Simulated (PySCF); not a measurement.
# isobutyric acid (C₄H₈O₂): electronic excitations at several levels of theory, part 2 of 2

PySCF 2.14.0. Atoms count from 0.

### Step 6. Excited states and response: B3LYP/def2-SVPD

Job settings and geometry (Å):

```
{"job": {"kind": "uv", "xc": "B3LYP", "basis": "def2-SVPD", "ip": true}, "charge": 0, "multiplicity": 1}
C     -0.408651     1.490868     0.242726
C     -0.229685     0.146504    -0.441005
C     -1.007379    -0.975885     0.250040
C      1.235186    -0.217725    -0.534737
O      2.143548     0.378731    -0.018581
O      1.432081    -1.322053    -1.270870
H     -1.473924     1.761966     0.283706
H     -0.017635     1.458681     1.270531
H      0.133076     2.286884    -0.287266
H     -0.587140     0.207480    -1.484690
H     -0.889505    -1.930438    -0.281144
H     -2.078660    -0.729063     0.286670
H     -0.657921    -1.111944     1.285834
H      2.387189    -1.487814    -1.262899
```

With the program's defaults for keys left out, this is: TDDFT B3LYP/def2-SVPD, vertical, gas phase, core orbitals frozen in the response.

The program printed:

```text
coarse grid: 11480 points
cycle   1  E = -307.2658122175  dE =  7.199e-01  |g| = 9.571e-01  |ddm| = 5.194e+00
cycle   2  E = -306.8386551509  dE =  4.272e-01  |g| = 1.769e+00  |ddm| = 3.123e+00
cycle   3  E = -307.4256216155  dE = -5.870e-01  |g| = 3.306e-01  |ddm| = 2.374e+00
cycle   4  E = -307.4465637623  dE = -2.094e-02  |g| = 8.077e-02  |ddm| = 3.796e-01
cycle   5  E = -307.4475510878  dE = -9.873e-04  |g| = 2.869e-02  |ddm| = 9.573e-02
cycle   6  E = -307.4477401228  dE = -1.890e-04  |g| = 5.300e-03  |ddm| = 4.022e-02
cycle   7  E = -307.4477463320  dE = -6.209e-06  |g| = 1.234e-03  |ddm| = 9.587e-03
final grid: 110224 points
cycle   8  E = -307.5139745877  dE = -3.669e-05  |g| = 6.408e-03  |ddm| = 1.060e-01
cycle   9  E = -307.5139578102  dE =  1.678e-05  |g| = 1.108e-02  |ddm| = 2.101e-02
cycle  10  E = -307.5139834902  dE = -2.568e-05  |g| = 1.945e-03  |ddm| = 1.279e-02
cycle  11  E = -307.5139842567  dE = -7.664e-07  |g| = 2.115e-04  |ddm| = 2.047e-03
cycle  12  E = -307.5139842614  dE = -4.728e-09  |g| = 1.464e-04  |ddm| = 3.709e-04
cycle  13  E = -307.5139842653  dE = -3.940e-09  |g| = 1.812e-05  |ddm| = 1.479e-04
cycle  14  E = -307.5139842654  dE = -6.571e-11  |g| = 4.478e-06  |ddm| = 4.644e-05
converged SCF energy = -307.5139842654

Static polarisability (au): isotropic 57.542, principal 48.726 60.946 62.953

Singlet excitations
state   eV       nm        f      main configurations
  1   5.7877    214.2   0.00076   H->L 0.93
  2   7.0381    176.2   0.04721   H->L+1 0.93
  3   7.7509    160.0   0.01788   H->L+2 0.88
  4   8.1623    151.9   0.01156   H-1->L+1 0.57, H-1->L 0.18, H-2->L 0.16
  5   8.2099    151.0   0.01168   H-2->L 0.54, H-1->L+1 0.28, H-3->L 0.10
  6   8.3057    149.3   0.00598   H->L+3 0.93
  7   8.3743    148.1   0.02595   H-3->L 0.75, H-2->L 0.18
  8   8.4786    146.2   0.03552   H->L+4 0.75
  9   8.5180    145.6   0.04649   H-1->L 0.32, H-4->L 0.26, H->L+4 0.15
 10   8.6513    143.3   0.06615   H-4->L 0.59, H-1->L 0.19

Triplet excitations (Tamm-Dancoff, eV): 5.2788 6.2293 6.8690 7.6601
Vertical ionisation energy (delta-SCF) = 10.3943 eV
```

Run time: 56 s. Hardware: 1 thread of Arm Neoverse V1, shared host; peak memory 0.73 GiB.

In short: HOMO -7.86 eV, LUMO -0.28 eV; lowest singlet 5.79 eV.

### Step 7. TDDFT and polarisability: PBE0/def2-SVPD

The job, as its differences from that of step 6:

```diff
@@ -1,2 +1,2 @@
-{"job": {"kind": "uv", "xc": "B3LYP", "basis": "def2-SVPD", "ip": true}, "charge": 0, "multiplicity": 1}
+{"job": {"kind": "uv", "xc": "PBE0", "basis": "def2-SVPD", "ip": true}, "charge": 0, "multiplicity": 1}
 C     -0.408651     1.490868     0.242726
```

With the program's defaults for keys left out, this is: TDDFT PBE0/def2-SVPD, vertical, gas phase, core orbitals frozen in the response.

The program printed:

```text
coarse grid: 11480 points
cycle   1  E = -306.9541851500  dE =  7.291e-01  |g| = 8.795e-01  |ddm| = 4.865e+00
cycle   2  E = -306.6551725991  dE =  2.990e-01  |g| = 1.540e+00  |ddm| = 2.746e+00
cycle   3  E = -307.0943135036  dE = -4.391e-01  |g| = 2.668e-01  |ddm| = 2.018e+00
cycle   4  E = -307.1079180027  dE = -1.360e-02  |g| = 6.510e-02  |ddm| = 3.247e-01
cycle   5  E = -307.1085914276  dE = -6.734e-04  |g| = 2.129e-02  |ddm| = 7.990e-02
cycle   6  E = -307.1086945800  dE = -1.032e-04  |g| = 4.118e-03  |ddm| = 3.188e-02
cycle   7  E = -307.1086982691  dE = -3.689e-06  |g| = 9.990e-04  |ddm| = 7.268e-03
final grid: 110224 points
cycle   8  E = -307.1636720161  dE = -1.977e-05  |g| = 1.184e-02  |ddm| = 1.035e-01
cycle   9  E = -307.1636250649  dE =  4.695e-05  |g| = 1.954e-02  |ddm| = 3.537e-02
cycle  10  E = -307.1637000237  dE = -7.496e-05  |g| = 2.590e-03  |ddm| = 2.219e-02
cycle  11  E = -307.1637013615  dE = -1.338e-06  |g| = 3.183e-04  |ddm| = 2.680e-03
cycle  12  E = -307.1637013776  dE = -1.611e-08  |g| = 1.284e-04  |ddm| = 4.641e-04
cycle  13  E = -307.1637013811  dE = -3.486e-09  |g| = 2.012e-05  |ddm| = 2.024e-04
cycle  14  E = -307.1637013812  dE = -9.334e-11  |g| = 4.617e-06  |ddm| = 5.672e-05
converged SCF energy = -307.1637013812

Static polarisability (au): isotropic 56.910, principal 48.212 60.337 62.180

Singlet excitations
state   eV       nm        f      main configurations
  1   5.8546    211.8   0.00078   H->L 0.92
  2   7.3275    169.2   0.04807   H->L+1 0.92
  3   8.0635    153.8   0.02322   H->L+2 0.81, H-1->L 0.12
  4   8.3879    147.8   0.02226   H-2->L 0.67, H-1->L 0.13, H-3->L 0.10
  5   8.4617    146.5   0.00411   H-1->L+1 0.81
  6   8.6078    144.0   0.03098   H-3->L 0.75, H-2->L 0.17
  7   8.6291    143.7   0.00723   H->L+3 0.87
  8   8.6828    142.8   0.06494   H-1->L 0.34, H-4->L 0.33
  9   8.7970    140.9   0.01920   H->L+4 0.84
 10   8.8384    140.3   0.06902   H-4->L 0.55, H-1->L 0.18

Triplet excitations (Tamm-Dancoff, eV): 5.3022 6.2384 7.1361 7.9269
Vertical ionisation energy (delta-SCF) = 10.3400 eV
```

Wall time 59 s (1 thread of Arm Neoverse V1, shared host); peak memory 0.73 GiB.

Key values: HOMO -8.10 eV, LUMO 0.03 eV; lowest singlet 5.85 eV.

### Step 8. Excited states and response: BHandHLYP/def2-SVPD

The job, as its differences from that of step 7:

```diff
@@ -1,2 +1,2 @@
-{"job": {"kind": "uv", "xc": "PBE0", "basis": "def2-SVPD", "ip": true}, "charge": 0, "multiplicity": 1}
+{"job": {"kind": "uv", "xc": "BHandHLYP", "basis": "def2-SVPD", "ip": true}, "charge": 0, "multiplicity": 1}
 C     -0.408651     1.490868     0.242726
```

Method: TDDFT BHandHLYP/def2-SVPD, vertical, gas phase, core orbitals frozen in the response.

The program printed:

```text
coarse grid: 11480 points
cycle   1  E = -307.1389785867  dE =  8.640e-01  |g| = 8.526e-01  |ddm| = 4.791e+00
cycle   2  E = -307.0504672090  dE =  8.851e-02  |g| = 1.137e+00  |ddm| = 2.108e+00
cycle   3  E = -307.2819277935  dE = -2.315e-01  |g| = 1.412e-01  |ddm| = 1.345e+00
cycle   4  E = -307.2852620056  dE = -3.334e-03  |g| = 6.131e-02  |ddm| = 1.946e-01
cycle   5  E = -307.2859545745  dE = -6.926e-04  |g| = 1.001e-02  |ddm| = 7.285e-02
cycle   6  E = -307.2859784102  dE = -2.384e-05  |g| = 3.194e-03  |ddm| = 1.986e-02
cycle   7  E = -307.2859813593  dE = -2.949e-06  |g| = 9.228e-04  |ddm| = 5.979e-03
final grid: 110224 points
cycle   8  E = -307.3296963068  dE = -1.859e-05  |g| = 2.943e-03  |ddm| = 6.238e-02
cycle   9  E = -307.3296962808  dE =  2.599e-08  |g| = 3.230e-03  |ddm| = 9.629e-03
cycle  10  E = -307.3296985358  dE = -2.255e-06  |g| = 5.200e-04  |ddm| = 4.107e-03
cycle  11  E = -307.3296985866  dE = -5.077e-08  |g| = 2.137e-04  |ddm| = 7.451e-04
cycle  12  E = -307.3296985965  dE = -9.954e-09  |g| = 4.393e-05  |ddm| = 3.608e-04
cycle  13  E = -307.3296985970  dE = -4.578e-10  |g| = 1.755e-05  |ddm| = 6.658e-05
converged SCF energy = -307.3296985970

Static polarisability (au): isotropic 55.080, principal 47.080 58.455 59.707

Singlet excitations
state   eV       nm        f      main configurations
  1   6.1230    202.5   0.00083   H->L+1 0.55, H->L+2 0.18, H->L 0.13
  2   8.0932    153.2   0.05551   H->L 0.68, H->L+1 0.20
  3   8.8455    140.2   0.07759   H->L+2 0.27, H-1->L 0.24, H-1->L+1 0.13
  4   8.9150    139.1   0.00797   H-1->L 0.45, H-1->L+1 0.39
  5   9.2664    133.8   0.02522   H-4->L+1 0.18, H-2->L+1 0.11, H-2->L 0.10
  6   9.3315    132.9   0.06920   H->L+2 0.33, H-1->L+1 0.23, H-2->L+1 0.09
  7   9.5028    130.5   0.06066   H-2->L 0.33, H-2->L+1 0.23, H-4->L+1 0.14
  8   9.5592    129.7   0.00688   H->L+3 0.69, H->L+4 0.13
  9   9.6292    128.8   0.00815   H-3->L 0.38, H-3->L+1 0.31, H-4->L+1 0.11
 10   9.7149    127.6   0.03545   H->L+4 0.64, H->L+3 0.12

Triplet excitations (Tamm-Dancoff, eV): 5.6032 6.3407 7.9156 8.6461
Vertical ionisation energy (delta-SCF) = 10.4001 eV
```

Run time: 1.9 min. Hardware: 1 thread of Arm Neoverse V1, shared host; peak memory 0.73 GiB.

Key values: HOMO -9.72 eV, LUMO 0.86 eV; lowest singlet 6.12 eV.

### Step 9. Run by run: electronic excitations

Excitations and ground-state properties, with basis size and wall time:

```
                run  lowest singlet (eV)  brightest (eV)      f  gap (eV)  α (Å³)  μ (D)  functions     time
       HF/def2-SVPD                 6.71            9.85  0.132     14.59    7.80   1.97        190     39 s
      LDA/def2-SVPD                 5.53            6.39  0.039      5.29    8.93   1.74        190     69 s
      PBE/def2-SVPD                 5.56            8.03  0.045      5.36    8.84   1.72        190     64 s
    B3LYP/def2-SVPD                 5.79            8.65  0.066      7.58    8.53   1.77        190     56 s
     PBE0/def2-SVPD                 5.85            8.84  0.069      8.12    8.43   1.77        190     59 s
BHandHLYP/def2-SVPD                 6.12            8.85  0.078     10.58    8.16   1.84        190  1.9 min
```

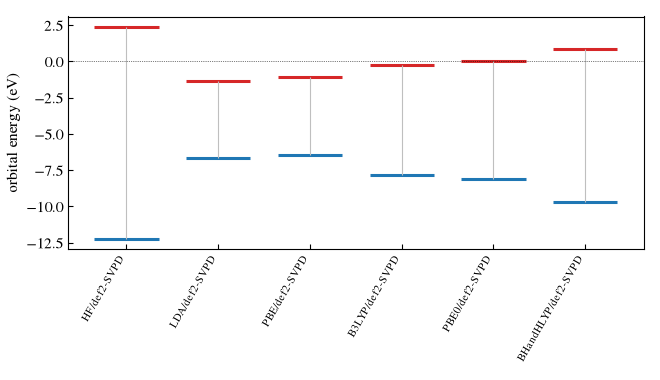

HOMO (blue) and LUMO (red) run by run.

Measured dipole: 1.09 D (unstated (gas or solution; conformer average); Muller, Mokrushina, Arlt, J. Chem. Eng. Data 57 (2012) 1231, supporting information).

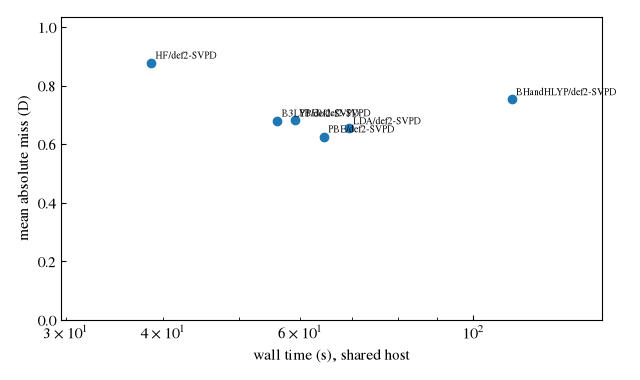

Cost against miss for the measured dipole.

### Step 10. What came out

What follows sums up all 2 parts.

| quantity | value |
| --- | --- |
| point group | C1 |
| rotational constants (main isotopes) | 4.95, 3.19, 2.20 GHz |
| lowest singlet (HF/def2-SVPD) | 6.71 eV (185 nm), f = 0.001 |
| brightest single state of those computed | state 3, 9.85 eV, f = 0.132 |
| lowest triplet | 6.20 eV |
| vertical ionisation energy (ΔSCF) | 9.29 eV |
| range of the lowest singlet | 5.53 to 6.71 eV |

Single values in the summary come from the first run of each kind that ended normally (HF/def2-SVPD), which need not be the best level. The start was shaken at random, so part of the energy gained undoes that. The optimisation took 14 steps and gained 1.015 eV; among the close pairs (by a distance rule), C1–C3 changed most, from 1.622 to 1.512 Å. No frequency check was run at this level, so the end point may be a saddle. The lowest singlet, at 6.71 eV, is HOMO→LUMO+7 0.30, HOMO→LUMO+5 0.25 and is weak; of the 10 states computed, the strongest absorption comes from state 3 at 9.85 eV (the last state computed is bright too, and its partners may lie past the list). The lowest triplet lies 0.51 eV below the lowest singlet (triplets in Tamm-Dancoff, singlets in full TDDFT). At HF/def2-SVPD, the highest states lie near or above the ionisation energy, where they hang on the basis. ΔSCF puts the ionisation energy at 9.29 eV, 2.94 eV below −ε(HOMO). The dipole moment, 1.97 D, compares with 1.09 D measured (one conformer here). The lowest singlet runs from 5.53 eV (LDA/def2-SVPD) to 6.71 eV (HF/def2-SVPD), while the orbital gap spans 5.29 to 14.59 eV: the excitation energy moves far less from run to run than the orbital gap does. The lowest state need not be the same one in every run. The runs solved for a few states only, so the brightest column depends on that window. For the measured dipole, PBE/def2-SVPD misses least (0.63 D, 64 s) and HF/def2-SVPD most (0.88 D, 39 s). One molecule ranks no method: errors cancel, and vibration and temperature are missing from all runs.
